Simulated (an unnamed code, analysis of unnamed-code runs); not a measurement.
**K2TiF6 (P-3m1):V_K, thermodynamic levels from a 54-atom cell**

Charge states of V_K in K2TiF6 (P-3m1), set against the band edges. Model: a cell of 54 host atoms with 1 K taken out.

Main program and level: unnamed code; place-levels on r2SCAN runs: charge-transition levels and formation energies with image-charge correction and potential alignment at the atomic sites.

**1. The starting structure**

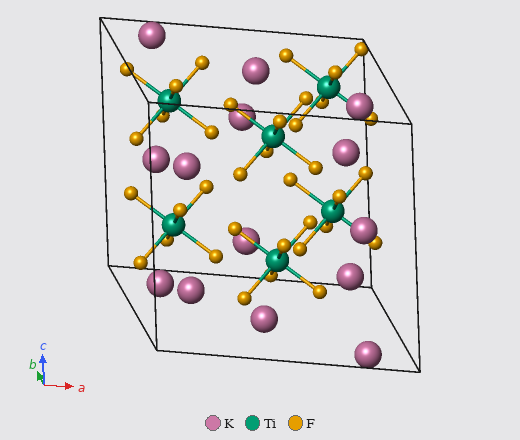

The cell as given, slightly off an axis (potassium pink, titanium teal, fluorine orange). Some periodic images of atoms are drawn too.

The cell holds 53 atoms: 11 K, 6 Ti and 36 F. Cell: a = 9.874 Å, b = 9.874 Å, c = 9.207 Å, α = 90.0°, β = 90.0°, γ = 120.0°. It derives from K2TiF6 (space group P-3m1). Nearest the centre at fractional (0.667, 0.667, 0.650): F44 at 2.79 Å, F37 at 2.79 Å, F41 at 2.79 Å, F50 at 2.87 Å, F51 at 2.87 Å, F46 at 2.87 Å, F47 at 2.87 Å, F49 at 2.87 Å.

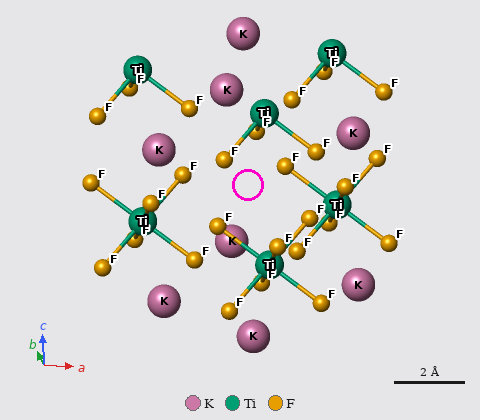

The atoms within 5 Å of the centre. A ring marks the centre wherever it is empty.

Screening for the image-charge correction: ε∞ = (2.35, 2.35, 2.30), ε0 = (9.46, 9.46, 10.69), from a response run on this crystal (DFPT, PBEsol) at that run's own cell.

The cell's shortest repeat is 9.2 Å.

**2. What was run first**

Levels follow from differences of total energies between charge states, each relaxed by itself.

Random displacements of about 0.05 Å break the site symmetry at the start, so that the relaxation can reach a distorted minimum if there is one. Forces are taken at the zone centre alone. The cell holds 1 electron more than the neutral one, with a uniform background that keeps it neutral on the whole.

The sampling was tested on the host first: at the k-points planned (1x1x1 Gamma-centred) its energy lies 0.001 eV an atom from the dense-mesh value, under the bound of 0.02 eV set for this test; that bounds the host's error, not the defect's.

One state's input; the others differ in charge, spin, start and seed, and in occupations where the table says so.

File qm1.relax_smeared/input.yaml:

```yaml
crystal:
  lattice:
    - [8.55128666, 4.93708766, 0.0]
    - [-8.55128666, 4.93708766, 0.0]
    - [0.0, 0.0, 9.20668918]
  atoms:
    - { symbol: K, position: [0.0, 0.66666667, 0.35013632] }
    - { symbol: K, position: [0.33333333, 0.33333333, 0.35013632] }
    - { symbol: K, position: [0.66666667, 0.0, 0.35013632] }
[... 7 atom lines left out ...]
    - { symbol: F, position: [0.49092518, 0.66666667, 0.38673714] }
[... 3 atom lines left out ...]
    - { symbol: F, position: [0.66666667, 0.49092518, 0.38673714] }
[... 2 atom lines left out ...]
    - { symbol: F, position: [0.84240815, 0.84240815, 0.38673714] }
[... 9 atom lines left out ...]
    - { symbol: K, position: [0.0, 0.66666667, 0.85013632] }
    - { symbol: K, position: [0.33333333, 0.33333333, 0.85013632] }
    - { symbol: K, position: [0.66666667, 0.0, 0.85013632] }
[... 2 atom lines left out ...]
    - { symbol: Ti, position: [0.0, 0.0, 0.5] }
    - { symbol: Ti, position: [0.33333333, 0.66666667, 0.5] }
    - { symbol: Ti, position: [0.66666667, 0.33333333, 0.5] }
[... 1 atom line left out ...]
    - { symbol: F, position: [0.49092518, 0.66666667, 0.88673714] }
[... 3 atom lines left out ...]
    - { symbol: F, position: [0.66666667, 0.49092518, 0.88673714] }
[... 2 atom lines left out ...]
    - { symbol: F, position: [0.84240815, 0.84240815, 0.88673714] }
[... 1 atom line left out ...]
    - { symbol: F, position: [0.49092518, 0.82425852, 0.61326286] }
    - { symbol: F, position: [0.82425852, 0.49092518, 0.61326286] }
[... 1 atom line left out ...]
    - { symbol: F, position: [0.50907482, 0.33333333, 0.61326286] }
    - { symbol: F, position: [0.84240815, 0.0, 0.61326286] }
    - { symbol: F, position: [0.0, 0.84240815, 0.61326286] }
    - { symbol: F, position: [0.33333333, 0.50907482, 0.61326286] }
    - { symbol: F, position: [0.66666667, 0.17574148, 0.61326286] }
  host:
    repeats: [1, 1, 2]
    atoms:
      - { symbol: K, position: [0.0, 0.66666667, 0.70027265] }
      - { symbol: K, position: [0.33333333, 0.33333333, 0.70027265] }
      # ... 25 more atoms of the perfect host
total_charge: -1
basis:
  ecutwfc: 500
  xc_grid: 2
hamiltonian:
  xc: r2scan
kpoints:
  mp_grid: { grid: [1, 1, 1] }
scf:
  occupations: { method: fermi_dirac, width: 0.01 }
  max_iter: 100
output:
  forces: true
  charged_corrections:
    epsilon: [2.35, 2.35, 2.3]
    static_epsilon: [9.46, 9.46, 10.69]
    defect_position: [0.666667, 0.666667, 0.649864]
relax:
  f_tol: 0.01
  max_steps: 80
  random_displacement: { amplitude: 0.05, seed: 8944 }
checkpoint:
  write: "../qm1.relax_smeared.run"
  compress: false
  write_wavefunctions: true
  write_every: 100000
```

On the command line:

```
$ dft run input.yaml --threads 4 --pin off --max-ram 7536MiB --backend cpu --events-out ev --progress --plain --runs-dir out
```

The run of this state that the levels use, under r2SCAN:

File qm1.point/input.yaml:

```yaml
crystal:
  checkpoint: "../qm1.relax_smeared.run"
  host: checkpoint
total_charge: -1
basis:
  ecutwfc: 500
  xc_grid: 2
hamiltonian:
  xc: r2scan
kpoints:
  mp_grid: { grid: [1, 1, 1] }
scf:
  occupations: { method: fermi_dirac, width: 0.01 }
  max_iter: 100
output:
  forces: true
  eigenvalues: true
  charged_corrections:
    epsilon: [2.35, 2.35, 2.3]
    static_epsilon: [9.46, 9.46, 10.69]
    defect_position: [0.666667, 0.666667, 0.649864]
  eigenstates: { localisation: true }
  populations: true
  band_densities: [{ bands: [v1, v1] }, { bands: [c1, c1] }]
  write_density: true
  write_potential: true
  volumetric_format: npy
  elf: true
checkpoint:
  read: "../qm1.relax_smeared.run"
  write: "../qm1.point.run"
  compress: false
  write_wavefunctions: false
  write_every: 100000
```

Relaxations under r2SCAN at the zone centre alone; times on 4 threads of Arm Neoverse V1, shared host:

```csv
charge,moment (μB),occupations,outcome,steps,largest displacement against the far atoms (Å),time
−1,0,fermi-dirac,converged,6,0.20,61 s
0,1,fermi-dirac,converged,6,0.19,4.4 min
```

Single points under r2SCAN at the zone centre alone; times on 4 threads of Arm Neoverse V1, shared host:

```csv
charge,moment (μB),occupations,outcome,time
−1,0,fermi-dirac,converged,8.1 s
0,1,fermi-dirac,converged,25 s
```

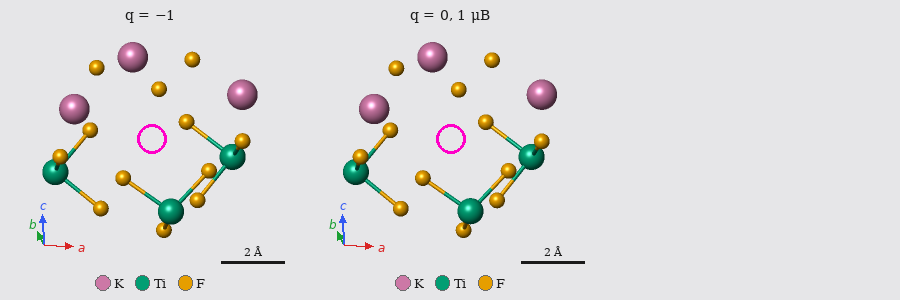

The structures near the centre after relaxation with r2SCAN, by charge. A ring marks the centre wherever it is empty.

Distances (Å) from the ideal centre to the nearest atoms after relaxation with r2SCAN:

```csv
charge,moment (μB),1.,2.,3.,4.,5.,6.
−1,0,F 2.86,F 2.86,F 2.86,F 2.96,F 2.96,F 2.96
0,1,F 2.86,F 2.86,F 2.86,F 2.96,F 2.96,F 2.96
```

**3. Placing the levels, r2SCAN**

A charged cell interacts with its images and the background, and its potential has another zero than the host's. place-levels removes the first by a point-charge model, screened by the static dielectric constant since the ions have relaxed around the charge, and the second by comparing potentials at atoms far from the defect.

The host is a run of the defect-free crystal in the same cutoffs, grids and k-points, so that basis and sampling errors cancel in part in the differences. Its band edges come from a run of the primitive cell that searches the zone for them. The host is run in a cell of 27 atoms on a matching mesh. Chemical potentials are energies per atom of K (bcc), run with the same functional and cutoff.

File levels.point.yaml:

```yaml
host:
  run: host.point.run
  levels_from: { run: edges.point.run }
states: [qm1.point.run, q0_M1.point.run]
geometry_from:
  qm1.point.run: qm1.relax_smeared.run
  q0_M1.point.run: q0_M1.relax_smeared.run
  host.point.run: host.relax.run
chemical_potentials:
  K:
    energy: -1542.480493
    dataset: <sha256 of the dataset>
epsilon: [2.35, 2.35, 2.3]
static_epsilon: [9.46, 9.46, 10.69]
vertical:
  - { from: qm1.point.run, to: qm1.point_neutral.run }
```

On the command line:

```
$ dft place-levels levels.point.yaml -- --threads 4 --pin off --max-ram 7536MiB
```

Numbers of over 12 decimals in the logs are rounded to 6 here.

What it wrote:

```text
[... repeated set-up lines and file paths are left out, and long positions are rounded to six places ...]
(0/-1) 0.229 eV above the valence edge, 5.244 eV under the conduction edge
formation energy of charge 0: +7.840 eV with the Fermi level at the valence edge
formation energy of charge -1: +8.069 eV with the Fermi level at the valence edge
vertical -1 to 0: no energy, since no alignment is typed
  the change from vertical[0].from (qm1.point.run) to vertical[0].to (qm1.point_neutral.run): by its potential at epsilon [2.35, 2.35, 2.3] it stands at 0.167 0.167 0.467, with an rms radius of about 5.8 Å (3.4 3.5 3.1 Å across the planes of the cell's [...]
  edges by r2scan of host.levels_from (edges.point.run), its mesh sampled to repeats of 27.62 Å (the valence edge +0.009 eV and the conduction edge -0.001 eV from those of the host's own run), gap 5.474 eV; the host is sampled to repeats of 9.21 Å
  the defect's cells are sampled to repeats of 9.21 Å, like sampling
  charge 0: +0.000 eV for its dipole among its images, +0.000 omitted
  states[1] (q0_M1.point.run): levels filled in part (TS 0.007 eV): its energy is of no whole electron's
  charge -1: -61221.9233 eV with its correction of +0.594 eV, at epsilon [9.46, 9.46, 10.69], aligned at sites: -0.2727 eV, mean over 32 atomic sites at or beyond 4.60 Å from the defect at [0.6667, 0.6667, 0.6499], with +0.016779 for the charge's moments and [...]
  of states[1] (q0_M1.point.run): its only k-point is the zone centre, where a defect's energies can be off by tenths of an eV or more: see "From the zone centre to a mesh" in the quickstart; [...]
  of states[0] (qm1.point.run): it parts from the run at its places by a charge that spreads by about 3.5 Å along one vector (1.5 Å or more is wide), by its potential at epsilon [2.35, 2.35, 2.3], taken for that of held ions (one typed too small widens it), [...]
  of vertical[0].from (qm1.point.run): its only k-point is the zone centre, where a defect's energies can be off by tenths of an eV or more: see "From the zone centre to a mesh" in the quickstart; [...]
  vertical[0].to (qm1.point_neutral.run): levels filled in part (TS 0.007 eV): its energy is of no whole electron's
  of vertical[0].to (qm1.point_neutral.run): its only k-point is the zone centre, where a defect's energies can be off by tenths of an eV or more: see "From the zone centre to a mesh" in the quickstart; [...]
```

The job ended after 0.23 s (4 threads of Arm Neoverse V1, shared host).

Levels between the charges placed, in eV above the valence top:

```csv
,gap (eV),(0/−1)
r2SCAN,5.47,0.23
```

Corrections by state:

```csv
charge,moment (μB),image terms and alignment (eV),band filling (eV),ε used,"over the lowest of its charge, as the program ranks them, band filling apart (eV)"
0,1.0,0.000,-,-,0.000
−1,0.0,0.594,-,"principal values (9.46, 9.46, 10.69)",0.000
```

The charged structures listed were also run neutral, and place-levels reads from each pair, by the potential or the spins, how wide the charge is by which they differ; that can be the carrier of either run.

```csv
charge,rms radius (Å),spread where it is widest against the cell (Å),wide from (Å),reading
−1,5.8,3.45,1.48,wide
```

The neutral runs of these pairs need not share the spin of the lowest neutral state, and very wide values only mean spread over the cell.

From the program's caveats on the states, each cut to its opening words:

- charge 0 (1 μB), −1: its only k-point is the zone centre, where a defect's energies can be off by tenths of an eV or more
- charge 0 (1 μB): its displacements don't fall off away from the defect: farther atoms stand 0.05 Å off the host's places
- charge 0 (1 μB): flagged: stability check not made
- charge −1: it parts from the run at its places by a charge that spreads by about 3.5 Å along one vector (1.5 Å or more is wide), by its potential at epsilon [2.35, 2.35, [...]
- charge −1: its alignment with the host at atomic sites is doubtful: the mean over the far sites moves by -0.0546 eV from their farther parts to their nearer, more than [...]
- charge −1: the far atoms show a dipole or second moment of the defect's charge, for which the correction takes or leaves out 0.078 eV: further moments aren't read, and [...]
- charge −1: its displacements don't fall off away from the defect: farther atoms stand 0.052 Å off the host's places

Chemical potentials of the elements' reference phases, run alike. Formation energy by charge state (elemental references; gap 5.47 eV):

```csv
charge,at valence top (eV),at conduction bottom (eV),correction included (eV)
0,7.84,7.84,0.00
−1,8.07,2.60,0.59
```

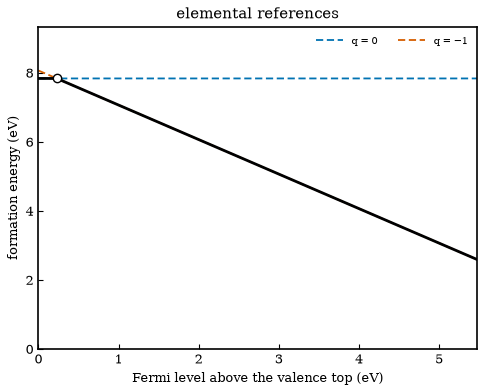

Formation energy against Fermi level; the thick line follows the lowest charge state and circles mark the transition levels.

**4. What came out**

| Item | Value |
| --- | --- |
| gap of the host | 5.47 eV (r2SCAN) |
| level (0/minus 1) | 0.23 eV above the valence top |
| lowest of the charges placed, just above the valence top (0.02 eV) | 0 |
| lowest of the charges placed, just below the conduction bottom (0.02 eV) | −1 |
| lowest formation energy at mid-gap of the charges run, elemental references | 5.33 eV |

Of the charges placed (−1 and 0), the lowest changes at 0.23 eV (0/−1) above the valence top, in a gap of 5.47 eV. (0/−1) lies nearer to a band edge than the share of the finite-size correction in it (0.59 eV), and that correction holds for a localised charge alone. Charges above 0 and below −1 were not placed, so these runs say nothing of levels that involve them. States placed: 0 at 1 μB; −1 at 0 μB. Other spin states or structures, where not listed, weren't placed. The program doubts the alignment of potentials for at least one state, a sign that the cell is small. What this leaves open: sampling at the zone centre alone can move energies of charged and open-shell states by tenths of an eV or more in cells of this size; r2SCAN makes the gap too small and tends to spread out bound carriers; where a gas molecule sets a chemical potential or the host's formation energy, its binding is uncorrected.

[Logs are printed without paths, hosts, clocks, repeated set-up lines and the standing remarks that a program may print on its own settings, such as how far it seeks lower states.]

[Hosts, paths, dates, database ids (printed as entryN), source tags and the programs' standing remarks are cut or masked in the printed files.]

[Where a table of states has a column of steps, it counts the stored structures, which are thinned; the runs took as many ionic steps or more.]

[A defect's name tells the site on which it was built; relaxed atoms can leave that site.]

[For some hosts the program warned that the k-mesh of the response run may be too coarse for force constants and the static dielectric constant; such warnings are not shown here.]
